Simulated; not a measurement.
# Electron bands of WSe₂

A single layer of WSe₂ with a hexagonal cell, 3.3 Å from its lowest to its highest nuclei; a = 3.270 Å in the plane. These bands were calculated with the PBEsol functional (a plane-wave cutoff of 600 eV and 9 × 9 × 1 k-points). Zero is the top of the valence band.

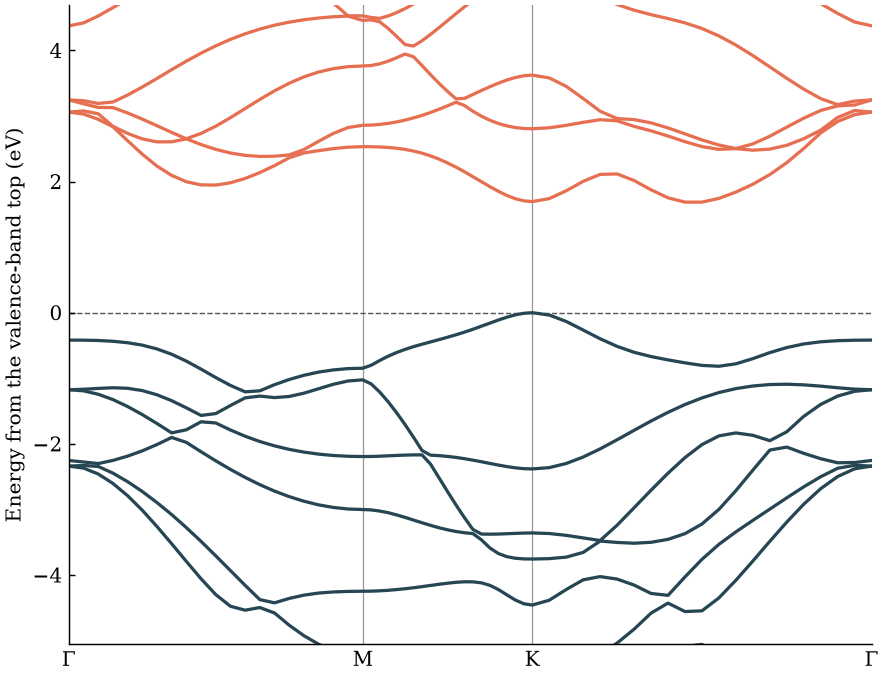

On the lines shown, the highest filled state is at K, the lowest empty one between K and Γ (about 45 % of the way from K). The gap is 1.69 eV, only 8 meV less than the smallest vertical one. Another minimum, at K, lies only 8 meV higher. PBEsol as a rule gives too small a gap, so the measured one is probably larger. Spin–orbit coupling is left out.

| point | highest filled (eV) | lowest empty (eV) | difference (eV) |
| --- | --- | --- | --- |
| Γ | −0.42 | 3.06 | 3.48 |
| M | −0.85 | 2.53 | 3.38 |
| K | 0.00 | 1.69 | 1.69 |

Cost of the run (SCF, optical response and bands, PBEsol, WSe2, 3 atoms, k-mesh 9×9×1, cutoff 600 eV, dense mesh 21×21×1): 1.9 min of wall time on 4 threads of Intel Xeon at 2.50GHz (Skylake/Cascade Lake), shared host.
